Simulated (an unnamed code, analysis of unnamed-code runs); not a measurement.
# Na2WO4 (Fd-3m): Na_i (6-fold void), q = −1, part 2 of 2

Wanted: the geometry of Na_i (6-fold void) at charge −1 in Na2WO4 (Fd-3m), and the states that it brings. We take a cell of 56 host atoms with 1 Na put in.

unnamed code; plane-wave PAW DFT, PBEsol; relaxation and single points of a defect supercell at fixed charge in a uniform background.

So far: Starting point; Geometry, PBEsol.

## 2. Geometry, PBEsol (continued)

Level of this step: plane-wave PAW DFT, PBEsol; relaxation of all atoms of a defect supercell at fixed charge in a uniform background (unnamed code).

The steps of the relaxation (22 of 27):

```csv
step,energy less that of the first step (eV),largest force component (eV/Å)
1,0.0000,11.1294
2,-3.7537,2.9794
3,-5.3008,0.7541
5,-5.9261,0.2336
6,-5.9451,0.1322
7,-5.9511,0.0834
8,-5.9427,0.6817
10,-5.9648,0.1587
11,-5.9690,0.1302
12,-5.9872,0.1615
13,-6.0076,0.2210
15,-6.1028,0.2871
16,-6.1840,0.1662
17,-6.2702,0.1276
18,-6.3600,0.2532
20,-6.5022,0.1908
21,-6.5172,0.3035
22,-6.5525,0.1334
23,-6.5599,0.0359
25,-6.5616,0.0214
26,-6.5618,0.0118
27,-6.5619,0.0068
```

Relaxation step 8 was tried and not accepted.

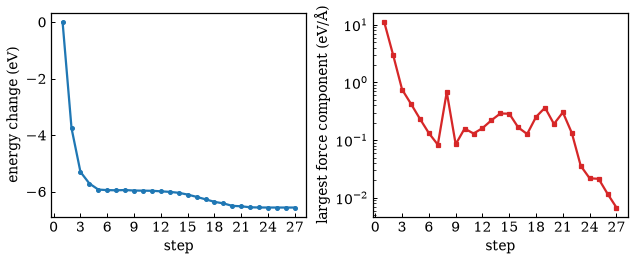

Energy and largest force along the relaxation.

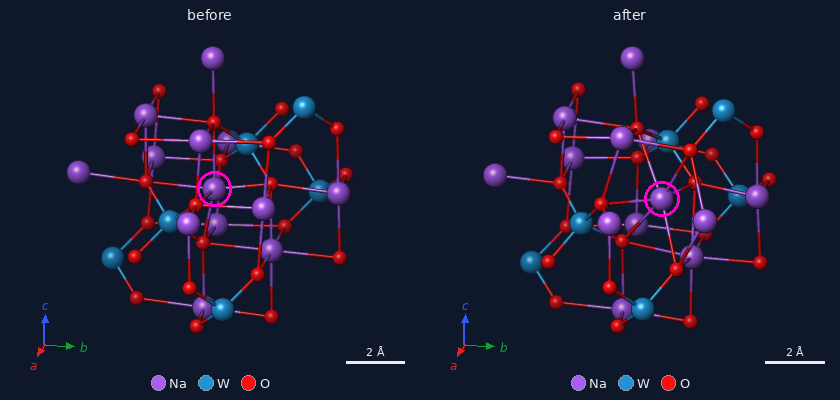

Before and after: the atoms that start within 5 Å of the centre. Na57, which moves most, is ringed if it is among them.

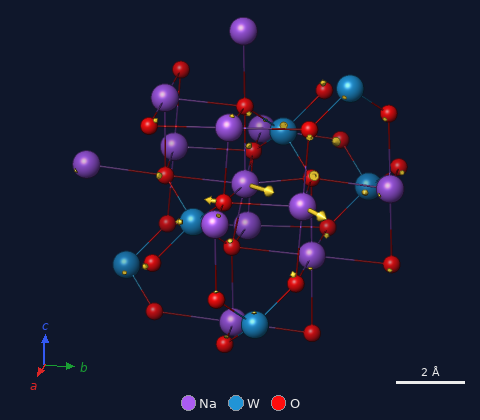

Displacements in the relaxation from the typed sites near the centre, scaled, the mean shift taken out; the longest in the cell stands for 1.77 Å.

The atoms that moved most (Å, from the sites as typed, ahead of the random displacement, the mean shift of all atoms taken out):

```csv
atom,dx,dy,dz,length
Na57,1.337,1.139,0.235,1.772
Na8,0.861,0.856,-0.033,1.214
O52,-0.525,0.033,-0.070,0.530
O39,0.027,-0.508,0.056,0.512
O34,0.445,-0.105,0.063,0.461
O56,-0.106,0.435,-0.063,0.453
W24,-0.323,-0.046,0.030,0.327
W19,-0.052,-0.308,-0.042,0.315
```

The largest force component ends at 0.0068 eV/Å, within the tolerance of 0.01 eV/Å. The energy fell by 6.56 eV, counted from the randomly displaced start.

Neighbours of Na57 at the end:

```csv
atom,distance (Å)
O39,2.145
O52,2.146
O28,2.456
O44,2.504
Na8,2.536
O47,2.711
O31,2.769
Na11,2.894
Na16,2.925
```

## 3. Single point

This run also reports how far each state near the gap is spread.

The input, qm1.point/input.yaml:

```yaml
crystal:
  checkpoint: "../qm1.relax_smeared.run"
  host: checkpoint
total_charge: -1
basis:
  ecutwfc: 420
  xc_grid: 2
hamiltonian:
  xc: pbesol
kpoints:
  mp_grid: { grid: [1, 1, 1] }
scf:
  occupations: { method: fermi_dirac, width: 0.01 }
  max_iter: 60
output:
  forces: true
  eigenvalues: true
  charged_corrections:
    epsilon: 2.87
    static_epsilon: 6.09
    defect_position: [0.625, 0.398085, 0.351915]
  eigenstates: { localisation: true }
  populations: true
  band_densities: [{ bands: [v1, v1] }, { bands: [c1, c1] }]
  write_density: true
  write_potential: true
  volumetric_format: npy
checkpoint:
  read: "../qm1.relax_smeared.run"
  write: "../qm1.point.run"
  compress: false
  write_wavefunctions: false
  write_every: 100000
```

Launch:

```
$ dft run input.yaml --threads 4 --pin off --max-ram 7536MiB --backend cpu --events-out ev --progress --plain --runs-dir out
```

Numbers of over 12 decimals in the logs are rounded to 6 here.

What it wrote:

```text
[...]
crystal.checkpoint: the structure is that of <dir>, a `relax` run, at its step 27: its result, under pbesol at a charge of -1 e; 57 atoms read, 0 with a starting moment; crystal.structure_sha256 for this input is
[...]
Crystal: 57 atoms, lattice volume = 755.835 Å³
Basis set: ecut = 420 eV, 14771 PW (Γ), exchange–correlation on 128×128×128 points (8 copies of the dense FFT grid, shifted against one another)
Bands: 286, of which v1, the nominal top of the filled ones, is band 229 counted from 1 (228 counted from 0)
Symmetry: 1 space group operations
[...]
k-points: 1
[...]
Stability of the state it starts from, as read at its close in the unpolarized treatment: not read negative (Ritz values of 1 − χ₀K, real part plus size of imaginary part, from 1.1 to 1.2, by its mixing steps under no symmetry)
[...]
SCF iter   1: F=—  HF=-125117.041268 eV  |F-HF|=—  |Δ(HF+E_count)|=         —  Δρ=8.44e-7  dr2=5.92e-9  ethr=4.09e-12  ⟨swp⟩=5.0  Hψ=709  notcnv=0
[...]
SCF iter   2: F=-125117.041268 eV  HF=-125117.041268 eV  |F-HF|=9.31e-10  |Δ(HF+E_count)|=   1.57e-9  Δρ=4.99e-7  dr2=2.32e-9  ethr=1.29e-12  ⟨swp⟩=6.0  Hψ=1254  notcnv=0
SCF 1 converged in 2 iterations: F = -125117.041268 eV  dr2 = 2.32e-9
[...]
SCF converged after 2 iterations
Free energy (F): -125117.041268 eV
[...]
Internal energy: -125117.041267 eV  (E = F + TS)
E sigma→0 (E₀):  -125117.041268 eV
Entropy (-TS):   -0.000001 eV (-0.000 meV/atom)
Fermi energy:    9.352542 eV
[...]
--- Forces (eV/Å), atoms counted from 1 ---
  atom   1  Na    -0.00119014     0.00126510    -0.00139822
  atom   2  Na    -0.00082101    -0.00008297     0.00068252
  [... 13 atoms left out ...]
  atom  16  Na     0.00032610    -0.00049528    -0.00106583
  [... 2 atoms left out ...]
  atom  19  W      0.00092395    -0.00068826     0.00007184
  [... 4 atoms left out ...]
  atom  24  W      0.00459517    -0.00324294     0.00162639
  [... 6 atoms left out ...]
  atom  31  O     -0.00020422     0.00022954    -0.00100999
  [... 3 atoms left out ...]
  atom  35  O      0.00045514     0.00018889     0.00088479
  [... 3 atoms left out ...]
  atom  39  O      0.00082326    -0.00069102     0.00209440
  [... 7 atoms left out ...]
  atom  47  O     -0.00361444     0.00279099    -0.00115239
  [... 4 atoms left out ...]
  atom  52  O      0.00055735     0.00155627    -0.00273908
  atom  53  O      0.00049325     0.00081916    -0.00203960
  [... 3 atoms left out ...]
  atom  57  Na    -0.00004893    -0.00006465    -0.00028103
  max |Σ_I F_I| component: 2.38e-5 eV/Å
--- Charged-cell corrections in eV (Makov–Payne, q = -1.000 e, ε = 2.870 of the electrons, 6.090 with the ions) ---
[...]
E_corr1          = +0.781392  (monopole, q²α_M/2εL)
  F Makov-Payne    = n/a  (the rows are of the electrons' constant alone; dft place-levels tells what screens the charge)
[...]
--- Band table (eV) ---
[...]
--- Löwdin populations: 57 sites ---
  site symbol       q [e]
     0     Na      8.3292
     1     Na      8.2918
  [... 13 atoms left out ...]
    15     Na      8.3179
  [... 2 atoms left out ...]
    18      W     12.3152
  [... 4 atoms left out ...]
    23      W     12.3174
  [... 6 atoms left out ...]
    30      O      6.7432
  [... 3 atoms left out ...]
    34      O      6.7391
  [... 3 atoms left out ...]
    38      O      6.7474
  [... 7 atoms left out ...]
    46      O      6.7444
  [... 4 atoms left out ...]
    51      O      6.7476
    52      O      6.7400
  [... 3 atoms left out ...]
    56     Na      8.3999
  spilling = 0.004632 (of n_electrons = 458.000000)
--- Band densities, each state counted as filled ---
  window                                       electrons  max residual (eV)  cut levels
  bands: [v1, v1]                               2.000000             2.8e-9           0
  bands: [c1, c1]                               2.000000             6.4e-6           0
```

Run time: 4.5 s. Hardware: 4 threads of Arm Neoverse V1, shared host; peak memory 0.9 GiB; 15 s of CPU time.

From eigenstates.tsv, first k-point; energies on the run's zero. The participation number counts the atoms that a state is spread over, of 57; bands count from 0.

```csv
spin,band,energy (eV),occupation,participation,largest share on,share
both,223,4.535,2.00,22.3,O43,0.08
both,224,4.548,2.00,23.8,O42,0.08
both,225,4.558,2.00,23.1,O27,0.07
both,226,4.568,2.00,15.3,O29,0.14
both,227,4.625,2.00,26.0,O53,0.05
both,228,9.222,2.00,39.9,W22,0.05
both,229,9.483,0.00,18.2,W18,0.11
both,230,9.705,0.00,13.3,W20,0.16
both,231,9.715,0.00,12.5,W18,0.14
both,232,9.726,0.00,23.9,W22,0.08
both,233,9.812,0.00,20.5,W24,0.09
```

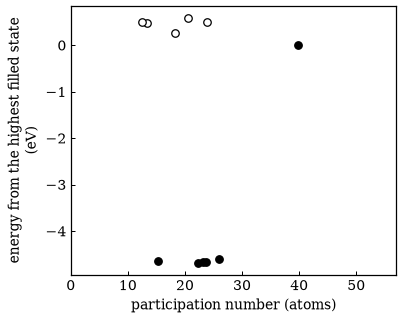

States next to the filling edge at the first k-point: energy against spread. Filled marks are occupied, open marks empty.

Under PBEsol at the zone centre alone, the highest filled state is spread over 40 of 57 atoms, and the lowest empty one, 0.26 eV above it, is spread over 18 of 57 atoms.

Löwdin populations of the atoms near the centre, and their excess over far atoms of the same element, which can also hold differences between inequivalent host sites (the log counts sites from 0):

```csv
atom,distance from the centre (Å),electrons,excess
Na57,1.77,8.400,0.104
O31,1.85,6.743,0.000
O52,2.11,6.748,0.004
W24,2.19,12.317,-0.006
O47,2.20,6.744,0.001
W19,2.20,12.315,-0.008
O39,2.35,6.747,0.004
O53,2.43,6.740,-0.004
```

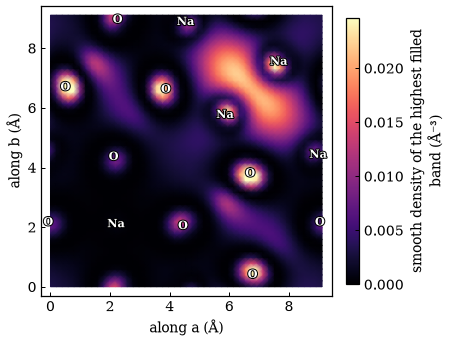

Smooth density of the highest filled band in the ab plane at fractional z = 0.352, through the centre, with atoms of Na and O within 0.45 Å of it.

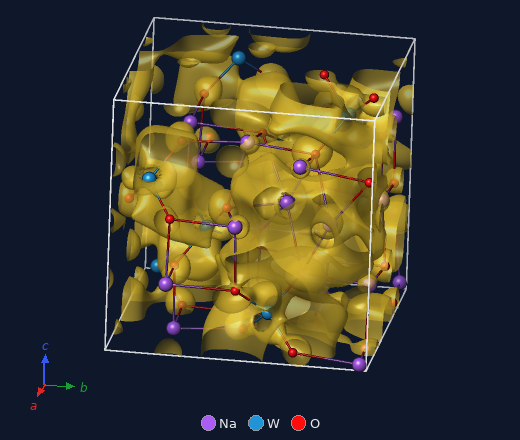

Surface of smooth density of the highest filled band = 0.0029 Å⁻³, which holds about 70 % of the integral of its size. Bonds to atoms that aren't drawn are left out.

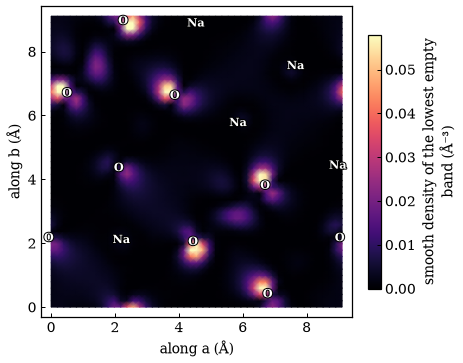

Smooth density of the lowest empty band in the ab plane at fractional z = 0.352, through the centre, with atoms of Na and O within 0.45 Å of it.

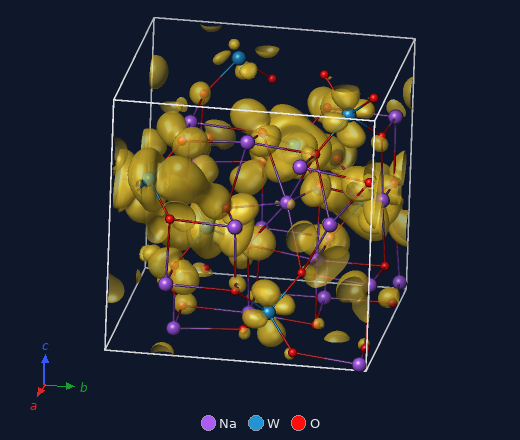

Surface of smooth density of the lowest empty band = 0.0048 Å⁻³, which holds about 70 % of the integral of its size. Bonds to atoms that aren't drawn are left out.

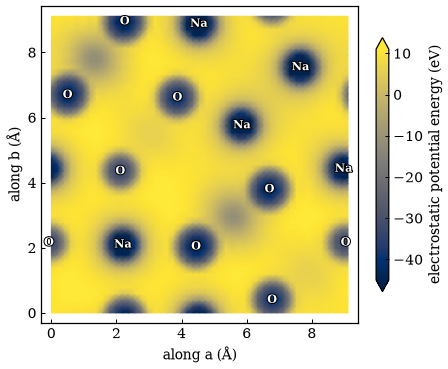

Electrostatic potential energy in the ab plane at fractional z = 0.352, through the centre, with atoms of Na and O within 0.45 Å of it. With pseudopotentials it is smooth inside the atoms' cores, unlike the true potential.

From the caveats of place-levels on the PBEsol run of this state at the zone centre alone, each cut to its opening words:

- charge −1: it parts from the run at its places by a charge that spreads by about 3.6 Å along one vector (1.6 Å or more is wide), by its potential at epsilon 2.87, taken [...]
- charge −1: its only k-point is the zone centre, where a defect's energies can be off by tenths of an eV or more
- charge −1: its alignment with the host at atomic sites is doubtful: a part of the defect, Na at [0.8750, 0.6250, 0.3750], stands 3.08 Å off the defect's place or the [...]
- charge −1: its displacements don't fall off away from the defect: farther atoms stand 0.15 Å off the host's places

## 4. Summary of results

```json
{"charge": "−1", "total moment": "none, the run has no spin polarisation", "energy over the lowest state of this charge, uncorrected": "0.16 eV", "energy gained in the first finished relaxation of this state as set up": "6.56 eV, from the start as set up", "largest displacement from the places given at the start": "1.77 Å", "neighbours of Na57": "O 2.15, O 2.15, O 2.46, O 2.50, Na 2.54, O 2.71, O 2.77 Å", "highest filled state at the first k-point": "spread over 40 of 57 atoms", "lowest empty state at the first k-point": "0.26 eV above it, spread over 18 of 57 atoms"}
```

At charge −1 the cell relaxes by 6.56 eV from its start (a figure that depends in part on that start) in its first finished relaxation; after the last one (PBEsol) atoms stand up to 1.77 Å from the places given at the start; at the first k-point the highest filled state is spread over 40 of 57 atoms and the lowest empty one lies 0.26 eV above it. place-levels (PBEsol) holds charge −1 at 2 μB (lowest) and 0 μB (0.16 eV over the lowest). Another run of this charge, with another spin or start, lies 0.16 eV lower under PBEsol at the zone centre alone, a margin that sampling or further relaxation can turn. The energy fell by 6.562 eV from the randomly displaced start; against the sites as typed, Na57 ends farthest off, by 1.77 Å, once the mean shift is taken out. Na57 ends 1.77 Å from where it was put, so the defect's name tells the start alone. Atoms in the farther half of the cell moved by 0.10 Å (median): the host may distort by itself, the coarse k-points may move its atoms, or the cell is too small for the defect's strain, so these moves and energies may not be those of an isolated defect. What this leaves open: sampling at the zone centre alone can move energies of charged and open-shell states by tenths of an eV or more in cells of this size; PBEsol makes the gap too small and tends to spread out bound carriers; spin–orbit coupling, which can matter with heavy atoms, is left out.

[Logs are printed without paths, hosts, clocks, repeated set-up lines and the standing remarks that a program may print on its own settings, such as how far it seeks lower states.]

[Hosts, paths, dates, database ids (printed as entryN), source tags and the programs' standing remarks are cut or masked in the printed files.]

[A defect's name tells the site on which it was built; relaxed atoms can leave that site.]

[For some hosts the program warned that the k-mesh of the response run may be too coarse for force constants and the static dielectric constant; such warnings are not shown here.]
